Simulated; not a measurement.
# Single-point calculation, with input and output: C$_{2}$H$_{3}$NSi

System: C$_{2}$H$_{3}$NSi.
Method: RKS PBE0-D4/def2-TZVPP.

The geometry comes from this level: PBE0-D4/def2-TZVP.

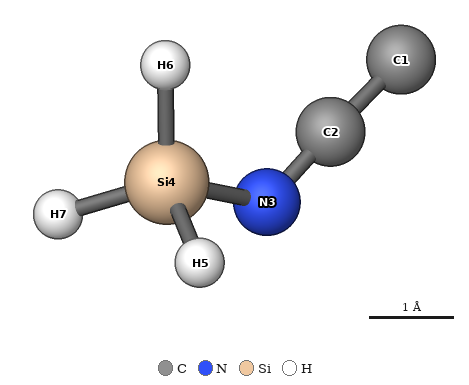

Fig. 1: The input geometry (ball-and-stick view, seen at a tilt; atoms are numbered from 1 in the order of the input).

### The input
```yaml
crystal:
  periodic: [false, false, false]
  atoms:
    - {symbol: C, position_ang: [0.707021, 1.579569, -1.174056]}
    - {symbol: C, position_ang: [0.594964, 0.610606, -0.280163]}
    - {symbol: N, position_ang: [0.546808, -0.278999, 0.561810]}
    - {symbol: Si, position_ang: [-0.847147, -1.283443, 0.988547]}
    - {symbol: H, position_ang: [-1.061390, -1.040387, 2.432992]}
    - {symbol: H, position_ang: [-2.049909, -0.945102, 0.190205]}
    - {symbol: H, position_ang: [-0.401004, -2.673905, 0.745732]}
basis:
  gaussian: {orbitals: def2-TZVPP}
hamiltonian: {xc: pbe0, dispersion: d4}
output: {orbitals: {seedname: orbitals}}
```

Run on 2 threads of Arm Neoverse V1, 23 GiB of memory available, shared host.

Launch command:
```bash
dft run in.yaml --threads 2 --pin off --events-out ev --progress --plain --max-ram 4352MiB
```

### Output
```
Functional definition: PBE0
  name "PBE0"
  cite "Adamo & Barone, J. Chem. Phys. 110, 6158 (1999) doi:10.1063/1.478522"
  cite "Perdew, Burke & Ernzerhof, Phys. Rev. Lett. 77, 3865 (1996) doi:10.1103/PhysRevLett.77.3865"
  parent pbe
  parameter a = 0.25
  parameter kappa = 0.804
  parameter beta = 0.06672455060314922
  exchange = (1 - a)*pbe_x(kappa = kappa, mu = beta*pi^2/3) + a*exact_x
  correlation = pbe_c(beta = beta)
983 factors; their error is unknown
mean field evaluation 1: about -11475.7739 eV, gradient 3.7e1 eV
mean field evaluation 2: about -11473.9881 eV, gradient 4.6e1 eV
mean field evaluation 4: about -11478.7422 eV, gradient 2.9e0 eV
mean field evaluation 8: about -11478.7897 eV, gradient 3.3e-1 eV
mean field evaluation 16: about -11478.7898 eV, gradient 6.8e-5 eV
mean field -11478.78984232 eV, -421.8377461021 hartree, gradient 3.6e-5 eV, S^2 0.000000; 2 other end points of the search recorded, 0 dependent functions left out
reference -11478.78987323 eV, -421.8377472380 hartree; 18, 18 occupied and 159, 159 virtual orbitals, 983 factors
Total energy: -11478.90360156 eV, -421.8419266770 hartree
```

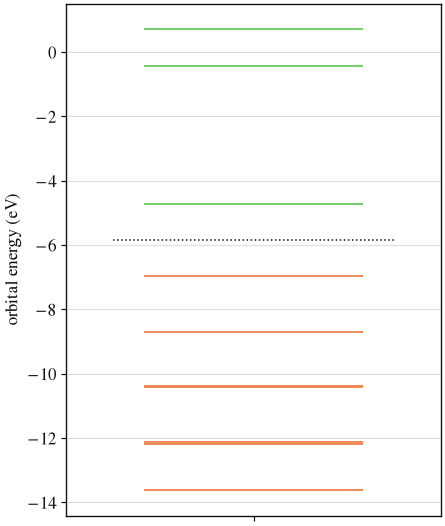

Fig. 2: Orbital energies near the frontier; the dotted line parts filled from empty levels, and levels within 0.02 eV of each other stand side by side. Highest filled −6.96 eV, lowest empty −4.72 eV, 2.24 eV apart.

### Results in brief

| quantity | value |
| --- | --- |
| outcome | converged |
| total energy | −11478.9036 eV |
| mean-field energy | −11478.7899 eV |
| dispersion energy | −0.1137 eV |
| SCF solution under orbital rotations | stable |
| HOMO | −6.96 eV |
| LUMO | −4.72 eV |
| wall time | 3.1 s (CPU time 5.9 s) |
| peak memory | 0.35 GiB |
